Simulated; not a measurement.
# Effective band structure of Pd3Sn, part 2 of 2

Wanted: the spectral function A(k,E) of Pd3Sn along the parent's path. Spin–orbit coupling is left out of the bands unless a step names it.

DFT, LDA, plane-wave PAW, default files, scalar-relativistic (the session's first sound run).

So far. Step 2 (Effective bands): At this lattice the functional leaves a pressure of -4.0 GPa, which narrows the bands against the functional's own equilibrium. At the Fermi level the DOS is 0.36 states/eV a cell, and on the broadened curves Pd 4d holds 88 % of the total there.

## Step 3: With PBEsol

This step: DFT, PBEsol, plane-wave PAW, default files, scalar-relativistic.

The run is repeated with PBEsol on the same cell, to see how much the levels hang on the functional.

The input, input.yaml:

```yaml
crystal:
  lattice:
    - [3.967, 0.0, 0.0]
    - [0.0, 3.967, 0.0]
    - [0.0, 0.0, 3.967]
  atoms:
    - { symbol: Sn, position: [0.0, 0.0, 0.0] }
    - { symbol: Pd, position: [0.5, 0.0, 0.5] }
    - { symbol: Pd, position: [0.0, 0.5, 0.5] }
    - { symbol: Pd, position: [0.5, 0.5, 0.0] }
kpoints:
  mp_grid: { grid: [8, 8, 8] }
scf:
  occupations: { method: fermi_dirac, width: 0.05 }
  n_extra_bands: 10
hamiltonian:
  xc: pbesol
  pseudopotentials: { kind: paw }
output:
  forces: true
  stress: true
  eigenstates:
    kpoints:
      - [0.0, 0.0, 0.0]
      - [0.0, 0.08333333, 0.0]
      - [0.0, 0.16666667, 0.0]
      - [0.0, 0.25, 0.0]
      - [0.0, 0.33333333, 0.0]
      - [0.0, 0.41666667, 0.0]
      # [... 44 more points ...]
      - [0.16666667, 0.0, 0.0]
      - [0.08333333, 0.0, 0.0]
    e_range: [-9.0, 4.0]
    unfold: { supercell_matrix: [[-1, 1, 1], [1, -1, 1], [1, 1, -1]] }
```

Started as:

```console
dft run input.yaml --threads 4 --pin off --max-ram 10240MiB --backend cpu --events-out ev --progress --plain --runs-dir out
```

Numbers of over 12 decimals in the logs are rounded to 6 here.

What it wrote:

```text
[...]
Crystal: 4 atoms, lattice volume = 62.429 Å³
Basis set: ecut = 420 eV, 1213 PW (Γ), exchange–correlation on 54×54×54 points (8 copies of the dense FFT grid, shifted against one another)
Bands: 44, of which v1, the nominal top of the filled ones, is band 34 counted from 1 (33 counted from 0)
Symmetry: 48 space group operations
[...]
k-points: 35 of 512
[...]
SCF iter   1: F=—  HF=-26671.908662 eV  |F-HF|=—  |Δ(HF+E_count)|=         —  Δρ=1.08e-2  dr2=6.83e-2  ethr=1.77e-3  ⟨swp⟩=6.2  Hψ=6220  notcnv=0  defer=14
[...]
SCF iter   6: F=-26671.892100 eV  HF=-26671.892100 eV  |F-HF|=3.39e-8  |Δ(HF+E_count)|=   1.04e-7  Δρ=7.68e-6  dr2=5.87e-8  ethr=1.47e-10  ⟨swp⟩=8.8  Hψ=6525  notcnv=0
SCF 1 converged in 6 iterations: F = -26671.892100 eV  dr2 = 5.87e-8
[...]
NSCF: frozen V_eff on 52 k-points
SCF converged after 6 iterations
Free energy (F): -26671.892100 eV
[...]
Internal energy: -26671.884660 eV  (E = F + TS)
E sigma→0 (E₀):  -26671.888380 eV
Entropy (-TS):   -0.007439 eV (-1.860 meV/atom)
Fermi energy:    19.142429 eV
[...]
--- Stress (GPa, compression-positive) ---
        0.988982       0.000000       0.000000
        0.000000       0.988982       0.000000
       -0.000000       0.000000       0.988982
  P = ⅓ Tr σ = 0.9890 GPa (9.890 kbar)
--- Band table (eV; the first three rows and the last of 35) ---
  k-point 0: bands = [... 30 lower, 18.8597, 18.8597, 18.8597, 19.0815, 19.0815, 19.0815, 23.3231, 26.6528, ... 6 higher]
  k-point 1: bands = [... 30 lower, 18.4203, 18.4203, 18.4993, 19.0818, 19.8394, 19.8394, 23.7390, 26.6371, ... 6 higher]
  k-point 2: bands = [... 30 lower, 17.9120, 18.0111, 18.2396, 19.0826, 21.0348, 21.0348, 23.7863, 26.5955, ... 6 higher]
  k-point 34: bands = [... 30 lower, 17.3566, 17.3566, 18.7280, 18.7280, 18.7280, 19.6642, 20.0696, 24.0021, ... 6 higher]
```

Elapsed: 2.6 s, on 4 threads of Arm Neoverse V2, shared host; peak memory 0.4 GiB; 9.7 s of CPU time.

Numbers from this step:

```yaml
free_energy: -26671.8921 eV
energy_at_zero_smearing: -26671.8884 eV
smearing_term_ts: 0.007439 eV
fermi_energy: 19.14 eV
pressure: 0.9890 GPa
```

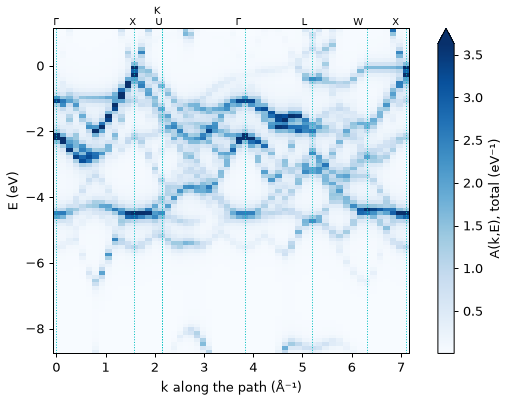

A(k,E), total over k along the path and E. Zero: Fermi level.

Peaks of A(k,E) at the labelled points: for each region the eleven nearest the zero at most, each over 6 % of that point's highest, and the highest may be left out; weight and spread sum the levels within three half widths or 0.3 eV, so near peaks share levels. Peaks of the spectral function, the first 40 of 46 rows:

| point | weight on | E (eV) | A (1/eV) | weight near the peak | rms spread of levels (eV) |
| --- | --- | --- | --- | --- | --- |
| Γ | total | -5.52 | 0.338 | 0.095 | 0 |
| Γ | total | -4.54 | 2.884 | 0.934 | 0.017 |
| Γ | total | -2.18 | 5.264 | 1.658 | 0 |
| Γ | total | -1.04 | 3.635 | 1.133 | 0 |
| X | total | -5.52 | 1.007 | 0.302 | 0 |
| X | total | -4.54 | 4.186 | 1.355 | 0.018 |
| X | total | -2.18 | 1.446 | 0.447 | 0 |
| X | total | -1.04 | 1.056 | 0.289 | 0 |
| X | total | -0.5 | 1.716 | 1.318 | 0.108 |
| X | total | -0.28 | 3.849 | 2.318 | 0.162 |
| X | total | -0.06 | 3.77 | 1.984 | 0.111 |
| U | total | -5.14 | 1.169 | 0.413 | 0.106 |
| U | total | -4.88 | 0.605 | 0.575 | 0.245 |
| U | total | -4.5 | 2.393 | 0.778 | 0.034 |
| U | total | -4.08 | 1.538 | 0.474 | 0.073 |
| U | total | -3.48 | 1.058 | 0.303 | 0 |
| U | total | -2.6 | 0.445 | 0.118 | 0.03 |
| U | total | -1.98 | 0.917 | 0.374 | 0.125 |
| U | total | -1.56 | 1.453 | 1.008 | 0.169 |
| U | total | -1.3 | 1.891 | 0.864 | 0.132 |
| U | total | -0.6 | 1.752 | 0.54 | 0.013 |
| K | total | -5.14 | 1.169 | 0.413 | 0.106 |
| K | total | -4.88 | 0.605 | 0.575 | 0.245 |
| K | total | -4.5 | 2.393 | 0.778 | 0.034 |
| K | total | -4.08 | 1.538 | 0.474 | 0.073 |
| K | total | -3.48 | 1.058 | 0.303 | 0 |
| K | total | -2.6 | 0.445 | 0.118 | 0.03 |
| K | total | -1.98 | 0.917 | 0.374 | 0.125 |
| K | total | -1.56 | 1.453 | 1.008 | 0.169 |
| K | total | -1.3 | 1.891 | 0.864 | 0.132 |
| K | total | -0.6 | 1.752 | 0.54 | 0.013 |
| L | total | -8.58 | 0.8 | 0.25 | 0 |
| L | total | -4.7 | 2.408 | 0.75 | 0 |
| L | total | -3.18 | 2.504 | 0.75 | 0 |
| L | total | -2.64 | 2.559 | 0.75 | 0 |
| L | total | -2.02 | 2.723 | 1.25 | 0.113 |
| L | total | -1.8 | 2.044 | 1.25 | 0.113 |
| L | total | -0.42 | 2.42 | 0.75 | 0 |
| L | total | 0.52 | 0.88 | 0.25 | 0 |
| L | total | 0.92 | 0.861 | 0.25 | 0 |

Levels are drawn here with a half width of 0.1 eV, so heights of A(k,E) don't compare between steps with other widths.

## Step 4: Results

* least gap of the main run, on its meshes and path: under 0.05 eV or none
* weight of the stored levels near the edges (6 eV each way at most) held by levels of under half a state: 53 %, in 10.0 levels a point
* strongest listed peak within 13 eV of the zero, at 1486.7 eV: 1.8 eV binding, mostly Pd 4d
* strongest listed peak within 13 eV of the zero, at 21.2 eV: 1.8 eV binding, mostly Pd 4d
* Pd 4d centre of the filled part: -2.80 eV (9.4 states an atom)

In Pd3Sn, 19 % of the unfolded weight of the stored levels near the edges (6 eV each way at most) lies in levels of weight 0.8 or more, which follow one band of the small cell, and 53 % in levels under 0.5; close or degenerate levels can share a band's weight without a visible splitting, and the cell has no clear gap on its mesh. At 21.2 eV the valence spectrum has its highest listed peaks within 10.8 eV at 0.5 eV (Pd 4d), 1.3 eV (Pd 4d), 1.8 eV (Pd 4d), 3.0 eV (Pd 4d) and 4.1 eV (Pd 4d). At 1486.7 eV the valence spectrum has its highest listed peaks within 13 eV at 0.5 eV (Pd 4d), 1.3 eV (Pd 4d), 1.8 eV (Pd 4d), 3.0 eV (Pd 4d) and 4.1 eV (Pd 4d). The shell named is the one with most of the intensity, cross sections included, not always the one with most states there. Semilocal functionals put filled localised shells such as Sn 4d too near the top of the filled states. Spin–orbit coupling is left out, which matters for the heavy atoms here. The small cell is a construct: the lattice that results if the sites told apart by the superstructure are taken as alike. No such crystal need exist. Point labels of the unfolded spectra are those of the small cell's ideal zone; band tables of other cells use their own zones, and a strained cell shifts the points a little. In an ordered cell, fractional weights come from the new period, which folds the small cell's bands onto each other and mixes them.

[Logs are printed without paths, hosts, clocks, repeated set-up lines and the standing remarks that a program may print on its own settings, such as how far it seeks lower states.]

[Hosts, paths, dates, database ids (printed as entryN), source tags and the programs' standing remarks are cut or masked in the printed files.]

[Maps of the electrostatic potential energy from the program leave out the sawtooth potential of an applied field or a dipole correction, so their vacuum need not be flat; work functions include it.]
